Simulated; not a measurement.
# The band structure of ZnO

A slab with the composition ZnO, 9.6 Å thick, a = 3.249 Å and b = 5.206 Å in the plane. The bands below were taken from a PBE calculation by the program (a plane-wave cutoff of 420 eV and 10 × 6 × 1 k-points). Dots are the computed points. Zero is the top of the valence band.

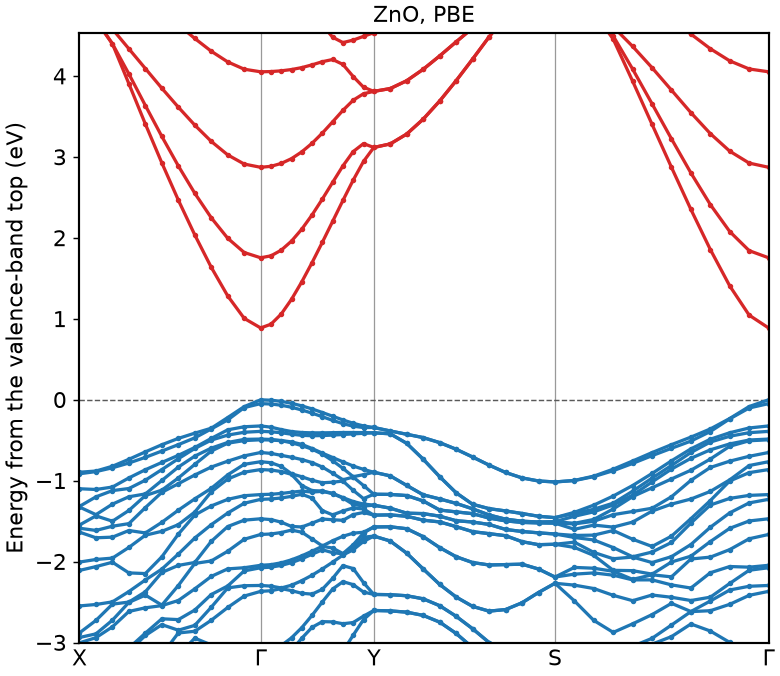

Both band edges lie at Γ on this path. The smallest gap on the path, 0.89 eV, is a vertical one to within 0.01 eV. Gaps from PBE tend to fall short of measured ones, often by a third or more.

| point | highest filled (eV) | lowest empty (eV) | difference (eV) |
| --- | --- | --- | --- |
| X | −0.90 | 4.76 | 5.65 |
| Γ | 0.00 | 0.89 | 0.89 |
| Y | −0.34 | 3.12 | 3.46 |
| S | −1.01 | 5.04 | 6.05 |

Some of these levels lie outside the frame of the plot.

Cost of the run (SCF, fields at the nuclei and bands, PBE, ZnO, 16 atoms, k-mesh 10×6×1, cutoff 420 eV): 54 s of wall time on 4 threads of Intel Xeon Platinum 8375C at 2.90GHz (Ice Lake), shared host.
